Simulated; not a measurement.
**Run report: C2HO (charge −1), single-point calculation**

C2HO, charge −1, computed with RKS r2SCAN-D4/def2-TZVPPD.

The geometry comes from this level: PBE0-D4/def2-TZVPD.

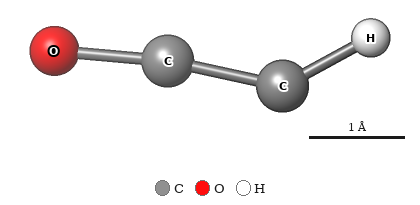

**Figure 1.** The input geometry (ball-and-stick view, seen on its broad side). Bond lengths as drawn: C–C 1.26 Å, C–H 1.07 Å and C–O 1.22 Å.

### Input file
```yaml
crystal:
  periodic: [false, false, false]
  atoms:
    - {symbol: C, position_ang: [0.322187, -0.591645, 0.305317]}
    - {symbol: C, position_ang: [-0.406777, 0.270601, -0.245883]}
    - {symbol: O, position_ang: [-1.216429, 0.996080, -0.790053]}
    - {symbol: H, position_ang: [1.301019, -0.675037, 0.730619]}
basis:
  gaussian: {orbitals: "def2-TZVPPD.json"}
total_charge: -1
hamiltonian: {xc: r2scan, dispersion: d4}
```

Launch command:
```bash
dft run in.yaml --threads 2 --pin off --events-out ev --progress --plain --max-ram 4352MiB
```

### What the program printed
```
Functional definition: r2SCAN
  name "r2SCAN"
  cite "Furness, Kaplan, Ning, Perdew & Sun, J. Phys. Chem. Lett. 11, 8208 (2020) doi:10.1021/acs.jpclett.0c02405"
  cite "Furness, Kaplan, Ning, Perdew & Sun, J. Phys. Chem. Lett. 11, 9248 (2020) doi:10.1021/acs.jpclett.0c03077"
  parent r2scan
  parameter k0 = 0.174
  parameter k1 = 0.065
  parameter a1 = 4.9479
  exchange = r2scan_x(k0 = k0, k1 = k1, a1 = a1)
  correlation = r2scan_c
591 factors; their error is unknown
mean field evaluation 1: about -4129.7408 eV, gradient 5.1e1 eV
mean field evaluation 2: about -4098.7871 eV, gradient 1.1e2 eV
mean field evaluation 4: about -4135.6416 eV, gradient 7.8e0 eV
mean field evaluation 8: about -4135.7963 eV, gradient 8.5e-2 eV
mean field evaluation 16: about -4135.7886 eV, gradient 3.9e-5 eV
mean field -4135.78864520 eV, -151.9874293729 hartree, gradient 3.9e-5 eV, S^2 0.000000; 0 other end points of the search recorded, 0 dependent functions left out
reference -4135.78865921 eV, -151.9874298877 hartree; 11, 11 occupied and 120, 120 virtual orbitals, 591 factors
Total energy: -4135.80141583 eV, -151.9878986850 hartree
```

### Key numbers

- outcome: converged
- total energy: −4135.8014 eV
- mean-field energy: −4135.7887 eV
- dispersion energy: −0.0128 eV
- SCF solution under orbital rotations: stable
- hardware: 2 threads of Arm Neoverse V2, 95 GiB of memory available, shared host
- wall time: 1.7 s (CPU time 3 s)
- peak memory: 0.12 GiB
